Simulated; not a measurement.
Run report: Al₂Ni₃, single-point calculation (part 1 of 2)

Al₂Ni₃ (10 atoms in the cell), computed with DFT r2SCAN, scalar-relativistic, plane waves, PAW, spin-polarised.

The structure derives from a Materials Project entry. Figures and captions count atoms from 1; the log counts them from 0 in places.

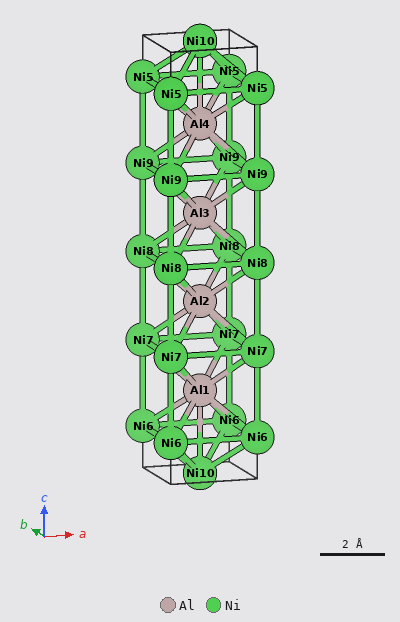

**Figure 1.** The structure (ball-and-stick view of the cell of the calculation, seen slightly off an axis; atoms are numbered from 1 in the order of the input). An atom can appear more than once, as a periodic image.

**Input file**
```yaml
crystal:
  lattice:
    - [2.86914643, 0.0, 0.0]
    - [0.0, 2.86914643, 0.0]
    - [0.0, 0.0, 13.90152731]
  atoms:
    - { symbol: Al, position: [0.5, 0.5, 0.19137872] }
    - { symbol: Al, position: [0.5, 0.5, 0.3977847] }
    - { symbol: Al, position: [0.5, 0.5, 0.6022153] }
    - { symbol: Al, position: [0.5, 0.5, 0.80862128] }
    - { symbol: Ni, position: [0.0, 0.0, 0.90385694] }
    - { symbol: Ni, position: [0.0, 0.0, 0.09614306] }
    - { symbol: Ni, position: [0.0, 0.0, 0.29540283] }
    - { symbol: Ni, position: [0.0, 0.0, 0.5] }
    - { symbol: Ni, position: [0.0, 0.0, 0.70459717] }
    - { symbol: Ni, position: [0.5, 0.5, 0.0], spin: 2.0 }
basis:
  ecutwfc: 500
kpoints:
  mp_grid: { grid: [6, 6, 2] }
hamiltonian:
  xc: r2scan
scf:
  occupations: { method: gaussian, width: 0.1 }
  lower_state_search: "off"
output:
  forces: true
  stress: true
  eigenvalues: true
  populations: true
magnetization:
  spin_polarized: true
```

Run on 2 threads of AMD EPYC (Zen 3), 189 GiB of memory available, shared host.

Launched with:
```bash
dft run input.yaml --threads 2 --pin off --max-ram 5120MiB --backend cpu --events-out ev --progress --plain --runs-dir out
```

**The program's output**
```
Engine: dft, x86_64-unknown-linux-gnu
Pseudopotentials: kind: paw
Pseudopotential: Al, paw, valence charge 3, recommended cutoff 500 eV (meta_gga), Al.paw
Pseudopotential: Ni, paw, valence charge 18, recommended cutoff 500 eV (meta_gga), Ni.paw
Functional definition: r2SCAN
  parameter k0 = 0.174
  parameter k1 = 0.065
  parameter a1 = 4.9479
  exchange = r2scan_x(k0 = k0, k1 = k1, a1 = a1)
  correlation = r2scan_c
Crystal: 10 atoms, lattice volume = 114.437 Å³
Basis set: ecut = 500 eV, 2931 PW (Γ), exchange–correlation on 96×96×432 points (64 copies of the dense FFT grid, shifted against one another)
Bands: 74, of which v1, the nominal top of the filled ones, is band 60 counted from 1 (59 counted from 0)
Symmetry: 16 space group operations
Space group: P4/mmm (ITA 123), of the structure as read, at distance tolerance 4.9e-5 Å
Magnetic group: BNS 123.339 (UNI 999), of the structure as read, at distance tolerance 4.9e-5 Å
k-points: 20 of 72
Non-local potential: Al, projectors of the file, l = 0: 2, l = 1: 2, l = 2: 1
Non-local potential: Ni, projectors of the file, l = 0: 3, l = 1: 2, l = 2: 3, l = 3: 1
PAW form: soft (Blöchl's): semilocal exchange-correlation on the pseudo side does not see the compensation charge
PAW frozen core: Al, regenerated for the run's functional (the file was generated under x = pbe(κ = 0.804, μ = 0.2195149727645171), c = pbe(β = 0.06672455060314922))
PAW frozen core: Ni, regenerated for the run's functional (the file was generated under x = pbe(κ = 0.804, μ = 0.2195149727645171), c = pbe(β = 0.06672455060314922))
PAW one-centre angular grid: Al, 302 points (default); XC on 160 Gauss nodes
PAW one-centre angular grid: Ni, 590 points (default); XC on 160 Gauss nodes
Initial density: superposition of atomic densities (chi_scale 0.1, normalization cell)
Starting moments: Σ|m| = 2 μB on 1 of 10 sites
Initial wavefunctions: pseudopotential atomic-orbital guess
Functional: x = r2scan, c = r2scan; τ floored in thin density (d = 2e-4 eV/Å³)
SCF iter   1: F=-37227.110998 eV  HF=-37239.798398 eV  |F-HF|=1.27e1  |Δ(HF+E_count)|=         —  Δρ=7.35e-2 (↑7.35e-2 ↓6.50e-2)  dr2=1.65e1  dr2_τ=1.00e-1  dr2_m=5.61e-1  M=1.263 μB ∫|m|=1.546 μB  β_m=0.30  ethr=3.10e-3  ⟨swp⟩=5.5  Hψ=11446  notcnv=0  defer=45
preconditioner: auto → Kerker (q_TF=auto, 2.750 Å⁻¹)  [metal: Δε(μ)=0.023 eV  Ē_g=8.239 eV  σ=0.100 eV  W_gap=0.13  n_scr=40 (ndim 8)  ℏωp=29.5 eV  f_vac=0.000  D(μ)=6.55/eV (n_scr^D=70)]
spin=Collinear: Kerker preconditioning applied to the charge; magnetization (m = ρ↑ − ρ↓) channel mixes plain (no charge-response kernel on spin).
SCF iter   2: F=-37220.775141 eV  HF=-37239.347458 eV  |F-HF|=1.86e1  |Δ(HF+E_count)|=   4.51e-1  Δρ=1.18e-1 (↑2.89e-2 ↓1.18e-1)  dr2=2.00e1  dr2_τ=4.51e-2  dr2_m=4.81e0  M=0.211 μB ∫|m|=0.624 μB  β_m=0.30  ethr=3.10e-3  ⟨swp⟩=3.1  Hψ=5544  notcnv=0  defer=270  κ⁻¹=1.0e0(r=1)
SCF iter   3: F=-37237.658881 eV  HF=-37238.704431 eV  |F-HF|=1.05e0  |Δ(HF+E_count)|=   6.43e-1  Δρ=4.08e-2 (↑4.08e-2 ↓2.95e-2)  dr2=1.89e0  dr2_τ=1.34e-2  dr2_m=1.03e0  M=1.036 μB ∫|m|=1.405 μB  β_m=0.30  ethr=3.10e-3  ⟨swp⟩=2.5  Hψ=4607  notcnv=0  defer=281  κ⁻¹=5.2e-2(r=2)
SCF iter   4: F=-37237.117830 eV  HF=-37238.538018 eV  |F-HF|=1.42e0  |Δ(HF+E_count)|=   1.66e-1  Δρ=4.88e-2 (↑3.61e-2 ↓4.88e-2)  dr2=2.05e0  dr2_τ=8.94e-3  dr2_m=1.76e0  M=0.797 μB ∫|m|=1.222 μB  β_m=0.30  ethr=1.58e-3  ⟨swp⟩=2.0  Hψ=3671  notcnv=0  defer=277  κ⁻¹=2.2e-3(r=3)
SCF iter   5: F=-37238.008260 eV  HF=-37238.270924 eV  |F-HF|=2.63e-1  |Δ(HF+E_count)|=   2.67e-1  Δρ=5.02e-2 (↑3.62e-2 ↓5.02e-2)  dr2=7.15e-1  dr2_τ=7.93e-3  dr2_m=1.89e0  M=0.752 μB ∫|m|=1.229 μB  β_m=0.30  ethr=1.58e-3  ⟨swp⟩=2.0  Hψ=3340  notcnv=0  defer=270  κ⁻¹=1.9e-3(r=4)
SCF iter   6: F=-37237.693806 eV  HF=-37238.345210 eV  |F-HF|=6.51e-1  |Δ(HF+E_count)|=   7.43e-2  Δρ=4.39e-2 (↑3.07e-2 ↓4.39e-2)  dr2=1.12e0  dr2_τ=6.28e-3  dr2_m=1.30e0  M=0.633 μB ∫|m|=1.116 μB  β_m=0.30  ethr=5.96e-4  ⟨swp⟩=2.7  Hψ=5020  notcnv=0  defer=268  κ⁻¹=7.4e-5(r=5)
SCF iter   7: F=-37238.370757 eV  HF=-37238.365230 eV  |F-HF|=5.53e-3  |Δ(HF+E_count)|=   2.00e-2  Δρ=3.31e-2 (↑3.01e-2 ↓3.31e-2)  dr2=2.31e-1  dr2_τ=4.30e-3  dr2_m=1.00e0  M=0.706 μB ∫|m|=1.240 μB  β_m=0.30  ethr=5.96e-4  ⟨swp⟩=2.0  Hψ=3339  notcnv=0  defer=268  κ⁻¹=1.9e-5(r=6)
SCF iter   8: F=-37238.314822 eV  HF=-37238.435389 eV  |F-HF|=1.21e-1  |Δ(HF+E_count)|=   7.02e-2  Δρ=3.00e-2 (↑2.15e-2 ↓3.00e-2)  dr2=2.31e-1  dr2_τ=2.76e-3  dr2_m=6.89e-1  M=0.648 μB ∫|m|=1.147 μB  β_m=0.65  ethr=1.92e-4  ⟨swp⟩=2.0  Hψ=3400  notcnv=0  defer=268
Mixer restart at iter 8: flushing history
spin-set hold released at iteration 8 (the charge has settled, or the pull on large starting moments outlasts its swing): the magnetisation degrees of freedom join the quasi-Newton model from the next iteration; the mixer history was flushed
SCF iter   9: F=-37238.447243 eV  HF=-37238.399903 eV  |F-HF|=4.73e-2  |Δ(HF+E_count)|=   3.55e-2  Δρ=1.22e-2 (↑1.22e-2 ↓4.25e-3)  dr2=8.53e-2  dr2_τ=3.61e-4  dr2_m=5.83e-2  M=0.710 μB ∫|m|=1.190 μB  β_m=1.20  ethr=1.92e-4  ⟨swp⟩=2.0  Hψ=5643  notcnv=0  defer=268  κ⁻¹=1.0e0(r=1)
SCF iter  10: F=-37238.115741 eV  HF=-37238.326110 eV  |F-HF|=2.10e-1  |Δ(HF+E_count)|=   7.38e-2  Δρ=1.30e-2 (↑2.71e-3 ↓1.30e-2)  dr2=4.66e-1  dr2_τ=4.56e-4  dr2_m=3.80e-2  M=0.568 μB ∫|m|=1.016 μB  β_m=1.20  ethr=7.11e-5  ⟨swp⟩=2.1  Hψ=5752  notcnv=0  defer=273  κ⁻¹=1.4e-1(r=2)
SCF iter  11: F=-37238.403786 eV  HF=-37238.419191 eV  |F-HF|=1.54e-2  |Δ(HF+E_count)|=   9.31e-2  Δρ=7.35e-3 (↑1.58e-3 ↓7.35e-3)  dr2=1.63e-1  dr2_τ=1.04e-4  dr2_m=1.82e-2  M=0.585 μB ∫|m|=1.005 μB  β_m=1.20  ethr=7.11e-5  ⟨swp⟩=2.0  Hψ=4662  notcnv=0  defer=273  κ⁻¹=7.5e-4(r=3)
SCF iter  12: F=-37238.368467 eV  HF=-37238.345764 eV  |F-HF|=2.27e-2  |Δ(HF+E_count)|=   7.34e-2  Δρ=7.83e-3 (↑2.05e-3 ↓7.83e-3)  dr2=1.92e-1  dr2_τ=1.24e-4  dr2_m=2.17e-2  M=0.601 μB ∫|m|=1.050 μB  β_m=1.20  ethr=7.11e-5  ⟨swp⟩=1.5  Hψ=3138  notcnv=0  defer=273  κ⁻¹=1.6e-4(r=4)
SCF iter  13: F=-37238.440195 eV  HF=-37238.490412 eV  |F-HF|=5.02e-2  |Δ(HF+E_count)|=   1.45e-1  Δρ=5.46e-3 (↑1.67e-3 ↓5.46e-3)  dr2=1.30e-1  dr2_τ=5.66e-5  dr2_m=1.01e-2  M=0.574 μB ∫|m|=0.953 μB  β_m=1.20  ethr=7.11e-5  ⟨swp⟩=2.0  Hψ=5120  notcnv=0  defer=273  κ⁻¹=1.5e-4(r=5)
SCF iter  14: F=-37238.566139 eV  HF=-37238.557990 eV  |F-HF|=8.15e-3  |Δ(HF+E_count)|=   6.76e-2  Δρ=1.70e-3 (↑1.70e-3 ↓1.22e-3)  dr2=6.78e-3  dr2_τ=3.48e-5  dr2_m=1.51e-3  M=0.486 μB ∫|m|=0.719 μB  β_m=1.20  ethr=7.11e-5  ⟨swp⟩=2.0  Hψ=5621  notcnv=0  defer=279  κ⁻¹=9.1e-5(r=6)
SCF iter  15: F=-37238.570815 eV  HF=-37238.565741 eV  |F-HF|=5.07e-3  |Δ(HF+E_count)|=   7.75e-3  Δρ=7.29e-4 (↑7.29e-4 ↓6.78e-4)  dr2=1.55e-3  dr2_τ=4.17e-6  dr2_m=3.07e-4  M=0.473 μB ∫|m|=0.695 μB  β_m=1.20  ethr=5.65e-6  ⟨swp⟩=2.0  Hψ=4529  notcnv=0  defer=278  κ⁻¹=8.1e-5(r=7)
SCF iter  16: F=-37238.572596 eV  HF=-37238.569375 eV  |F-HF|=3.22e-3  |Δ(HF+E_count)|=   3.63e-3  Δρ=1.16e-3 (↑5.31e-4 ↓1.16e-3)  dr2=5.50e-4  dr2_τ=3.99e-6  dr2_m=6.52e-4  M=0.486 μB ∫|m|=0.709 μB  β_m=1.20  ethr=1.29e-6  ⟨swp⟩=2.0  Hψ=5054  notcnv=0  defer=278  κ⁻¹=2.7e-5(r=8)
SCF iter  17: F=-37238.571289 eV  HF=-37238.566649 eV  |F-HF|=4.64e-3  |Δ(HF+E_count)|=   2.73e-3  Δρ=1.09e-3 (↑1.86e-4 ↓1.09e-3)  dr2=1.68e-3  dr2_τ=3.01e-6  dr2_m=2.83e-4  M=0.486 μB ∫|m|=0.703 μB  β_m=1.20  ethr=4.59e-7  ⟨swp⟩=2.0  Hψ=4110  notcnv=0  defer=278  κ⁻¹=3.2e-5(r=8)
SCF iter  18: F=-37238.572976 eV  HF=-37238.572774 eV  |F-HF|=2.03e-4  |Δ(HF+E_count)|=   6.12e-3  Δρ=4.83e-4 (↑4.83e-4 ↓3.05e-4)  dr2=5.12e-4  dr2_τ=7.83e-7  dr2_m=1.26e-4  M=0.502 μB ∫|m|=0.734 μB  β_m=1.20  ethr=4.59e-7  ⟨swp⟩=2.4  Hψ=5141  notcnv=0  defer=278  κ⁻¹=2.0e-4(r=8)
SCF iter  19: F=-37238.573508 eV  HF=-37238.573182 eV  |F-HF|=3.26e-4  |Δ(HF+E_count)|=   4.08e-4  Δρ=3.78e-4 (↑3.78e-4 ↓2.48e-4)  dr2=6.29e-5  dr2_τ=4.28e-7  dr2_m=8.89e-5  M=0.509 μB ∫|m|=0.740 μB  β_m=1.20  ethr=4.27e-7  ⟨swp⟩=2.0  Hψ=4998  notcnv=0  defer=278  κ⁻¹=4.8e-5(r=8)
SCF iter  20: F=-37238.573603 eV  HF=-37238.573187 eV  |F-HF|=4.16e-4  |Δ(HF+E_count)|=   5.34e-6  Δρ=1.72e-4 (↑1.72e-4 ↓1.40e-4)  dr2=2.51e-6  dr2_τ=6.54e-8  dr2_m=2.34e-5  M=0.513 μB ∫|m|=0.745 μB  β_m=1.20  ethr=5.24e-8  ⟨swp⟩=2.0  Hψ=4920  notcnv=0  defer=278  κ⁻¹=6.5e-6(r=8)
SCF iter  21: F=-37238.573662 eV  HF=-37238.573578 eV  |F-HF|=8.41e-5  |Δ(HF+E_count)|=   3.91e-4  Δρ=1.93e-4 (↑1.93e-4 ↓1.08e-4)  dr2=1.69e-5  dr2_τ=9.30e-8  dr2_m=2.18e-5  M=0.518 μB ∫|m|=0.754 μB  β_m=1.20  ethr=2.10e-9  ⟨swp⟩=3.2  Hψ=7319  notcnv=0  defer=278  κ⁻¹=1.7e-6(r=8)
SCF iter  22: F=-37238.573670 eV  HF=-37238.573490 eV  |F-HF|=1.80e-4  |Δ(HF+E_count)|=   8.75e-5  Δρ=1.08e-4 (↑1.08e-4 ↓6.92e-5)  dr2=5.05e-6  dr2_τ=3.32e-8  dr2_m=4.88e-6  M=0.519 μB ∫|m|=0.754 μB  β_m=1.20  ethr=2.10e-9  ⟨swp⟩=2.8  Hψ=5022  notcnv=0  defer=278  κ⁻¹=2.5e-5(r=8)
SCF iter  23: F=-37238.573708 eV  HF=-37238.573668 eV  |F-HF|=3.93e-5  |Δ(HF+E_count)|=   1.78e-4  Δρ=7.85e-5 (↑5.93e-5 ↓7.85e-5)  dr2=4.26e-6  dr2_τ=1.91e-8  dr2_m=3.54e-6  M=0.524 μB ∫|m|=0.762 μB  β_m=1.20  ethr=2.10e-9  ⟨swp⟩=3.0  Hψ=7160  notcnv=0  defer=278  κ⁻¹=2.1e-5(r=8)
SCF iter  24: F=-37238.573714 eV  HF=-37238.573701 eV  |F-HF|=1.28e-5  |Δ(HF+E_count)|=   3.29e-5  Δρ=7.15e-5 (↑3.13e-5 ↓7.15e-5)  dr2=6.15e-6  dr2_τ=1.22e-8  dr2_m=1.85e-6  M=0.526 μB ∫|m|=0.765 μB  β_m=1.20  ethr=2.10e-9  ⟨swp⟩=2.4  Hψ=5044  notcnv=0  defer=278  κ⁻¹=1.0e-5(r=8)
SCF iter  25: F=-37238.573723 eV  HF=-37238.573722 eV  |F-HF|=1.38e-6  |Δ(HF+E_count)|=   2.07e-5  Δρ=1.66e-5 (↑1.61e-5 ↓1.66e-5)  dr2=1.81e-7  dr2_τ=1.27e-9  dr2_m=2.02e-7  M=0.531 μB ∫|m|=0.771 μB  β_m=1.20  ethr=2.10e-9  ⟨swp⟩=3.0  Hψ=6029  notcnv=0  defer=278  κ⁻¹=1.1e-5(r=8)
SCF iter  26: F=-37238.573724 eV  HF=-37238.573723 eV  |F-HF|=3.82e-7  |Δ(HF+E_count)|=   1.30e-6  Δρ=9.98e-6 (↑9.98e-6 ↓7.68e-6)  dr2=1.85e-7  dr2_τ=3.42e-10  dr2_m=2.42e-8  M=0.530 μB ∫|m|=0.769 μB  β_m=1.20  ethr=8.33e-11  ⟨swp⟩=12.3  Hψ=18021  notcnv=0  κ⁻¹=2.8e-5(r=8)
SCF iter  27: F=-37238.573724 eV  HF=-37238.573723 eV  |F-HF|=2.61e-7  |Δ(HF+E_count)|=   2.86e-7  Δρ=7.44e-6 (↑4.92e-6 ↓7.44e-6)  dr2=7.95e-8  dr2_τ=2.66e-10  dr2_m=6.44e-9  M=0.530 μB ∫|m|=0.769 μB  β_m=1.20  ethr=8.33e-11  ⟨swp⟩=3.0  Hψ=11788  notcnv=0  κ⁻¹=5.6e-5(r=8)
SCF iter  28: F=-37238.573724 eV  HF=-37238.573724 eV  |F-HF|=1.97e-7  |Δ(HF+E_count)|=   1.04e-7  Δρ=4.24e-6 (↑3.00e-6 ↓4.24e-6)  dr2=2.94e-8  dr2_τ=4.64e-11  dr2_m=1.04e-8  M=0.530 μB ∫|m|=0.769 μB  β_m=1.20  ethr=6.62e-11  ⟨swp⟩=4.7  Hψ=10905  notcnv=0  κ⁻¹=1.5e-4(r=8)
iter 29 did not close the SCF: its close was put off for a magnetic moment that had not settled (scf_convergence_deferred on its scf_iter line)
SCF iter  29: F=-37238.573724 eV  HF=-37238.573724 eV  |F-HF|=3.22e-8  |Δ(HF+E_count)|=   2.02e-7  Δρ=4.50e-6 (↑2.38e-6 ↓4.50e-6)  dr2=3.98e-8  dr2_τ=4.54e-11  dr2_m=6.35e-9  M=0.530 μB ∫|m|=0.769 μB  β_m=1.20  ethr=2.45e-11  ⟨swp⟩=4.8  Hψ=11134  notcnv=0  κ⁻¹=3.5e-5(r=8)
iter 30 did not close the SCF: its close was put off for a magnetic moment that had not settled (scf_convergence_deferred on its scf_iter line)
SCF iter  30: F=-37238.573724 eV  HF=-37238.573724 eV  |F-HF|=3.62e-8  |Δ(HF+E_count)|=   1.67e-8  Δρ=3.56e-6 (↑1.94e-6 ↓3.56e-6)  dr2=2.05e-8  dr2_τ=3.16e-11  dr2_m=4.58e-9  M=0.530 μB ∫|m|=0.769 μB  β_m=1.20  ethr=2.45e-11  ⟨swp⟩=2.9  Hψ=8620  notcnv=0  κ⁻¹=1.4e-5(r=8)
SCF iter  31: F=-37238.573724 eV  HF=-37238.573724 eV  |F-HF|=1.62e-8  |Δ(HF+E_count)|=   4.89e-8  Δρ=1.25e-6 (↑9.24e-7 ↓1.25e-6)  dr2=5.13e-10  dr2_τ=8.52e-12  dr2_m=7.95e-10  M=0.531 μB ∫|m|=0.770 μB  ethr=1.71e-11  ⟨swp⟩=2.9  Hψ=10722  notcnv=0
SCF 1 converged in 31 iterations: F = -37238.573724 eV  dr2 = 5.13e-10
  greatest PAW one-centre occupation: 1.002 electrons in one spin orbital (limit 2), on the Ni atom at site 9 (counted from 0), in its partial waves of l = 1
```
